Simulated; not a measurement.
## P (Cmce, 4 atoms in the cell): energy less the reference against volume, fitted and tested on a withheld row

System: P (Cmce, 4 atoms in the cell), 4 P in the cell. From the study “P (Cmce, 4 atoms in the cell): zone-centre modes under pressure”.

Method: DFT PBEsol+D3(BJ), scalar-relativistic, plane waves, PAW; PAW set soft_1. Settings shared by all rows: cutoff 420 eV. The PAW files were made for PBE; the program adapts parts of them to the functional of the run, but their partial waves stay those of PBE, an approximation that was not tested in this session. Only the zone centre was solved, so an instability at another wavevector cannot show here.

Each row is one cell with its response, relaxed at fixed volume as far as symmetry leaves anything free; energies are extrapolated to zero smearing, and E0 is that at rest; shape and atoms are relaxed in each cell where symmetry leaves them free; all runs use 12×12×12 k points and Methfessel-Paxton smearing of 0.2 eV.

Computed values, one withheld:

| volume (Å³/atom) | energy less the reference (meV/atom) |
| --- | --- |
| 14.261 | 26.62 |
| 14.578 | 16.30 |
| 14.895 | 8.79 |
| 15.212 | 3.72 |
| 15.529 | 0.89 |
| 15.687 | 0.22 |
| 15.846 | 0.00 |
| 16.163 | 0.77 |
| 16.48 | ? |
| 16.796 | 5.86 |

Q: Choose a law, fit it, and give the withheld energy less the reference (volume = 16.48 Å³/atom).

**Law.** Energy against volume follows the Birch–Murnaghan form, which is a polynomial in the Eulerian strain: third order, a cubic in t = (V/15.687)^(−2/3) − 1. In symbols, E = c0 + c1 t + c2 t² + c3 t³, with energy less the reference in meV/atom.

**Fit.** Least squares on 9 rows gives c0 = 0.26127, c1 = 69.5983, c2 = 4674.52 and c3 = 6081.28.

| volume (Å³/atom) | t | computed | fit | computed − fit |
| --- | --- | --- | --- | --- |
| 14.261 | 0.065598 | 26.62 | 26.658 | -0.038 |
| 14.578 | 0.050093 | 16.30 | 16.242 | 0.058 |
| 14.895 | 0.035141 | 8.79 | 8.744 | 0.046 |
| 15.212 | 0.02071 | 3.72 | 3.762 | -0.042 |
| 15.529 | 0.0067716 | 0.89 | 0.949 | -0.059 |
| 15.687 | 0 | 0.22 | 0.261 | -0.041 |
| 15.846 | -0.0067006 | 0.00 | 0.003 | -0.003 |
| 16.163 | -0.019731 | 0.77 | 0.661 | 0.109 |
| 16.796 | -0.044518 | 5.86 | 5.890 | -0.030 |

The slope vanishes at t = -0.007556, so the minimum lies at V = 15.687 × (1 + t)^(−3/2) = 15.87 Å³/atom. There B = V d²E/dV² = (4/9)(1 + t)² (d²E/dt²) / V = 40.1 GPa.

**Prediction.** At volume = 16.48 Å³/atom, t = -0.032342, so the law predicts 2.694 meV/atom. The computed value is 2.90 meV/atom, 0.206 above the prediction. The row lies between fitted rows, so this is an interpolation. The miss is 3.8 times the rms residual of the fit, 0.054.

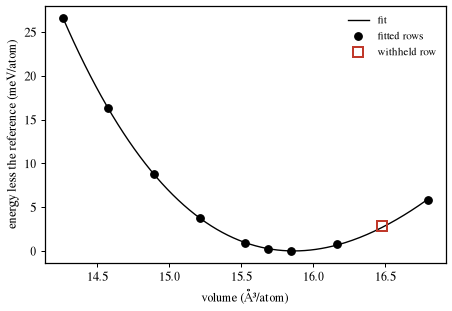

The rows, the fitted law and the withheld row.

Measured cost of this study's runs, whether or not they are used above (PBEsol+D3(BJ), P, 4 atoms, cutoff 420 eV), all on 4 threads of Intel Xeon Platinum 8488C (Sapphire Rapids), shared host:

| run | k-mesh | runs | wall time |
| --- | --- | --- | --- |
| cell relaxation | 12×12×8 | 1 | 24 s |
| cell relaxation | 12×12×10 | 1 | 15 s |
| cell relaxation | 12×12×12 | 10 | 13 to 24 s each |
| DFPT phonons | 12×12×12 | 10 | 25 to 30 s each |

[Hosts, paths, dates, database ids (printed as entryN), source tags and the programs' standing remarks are cut or masked in the printed files.]
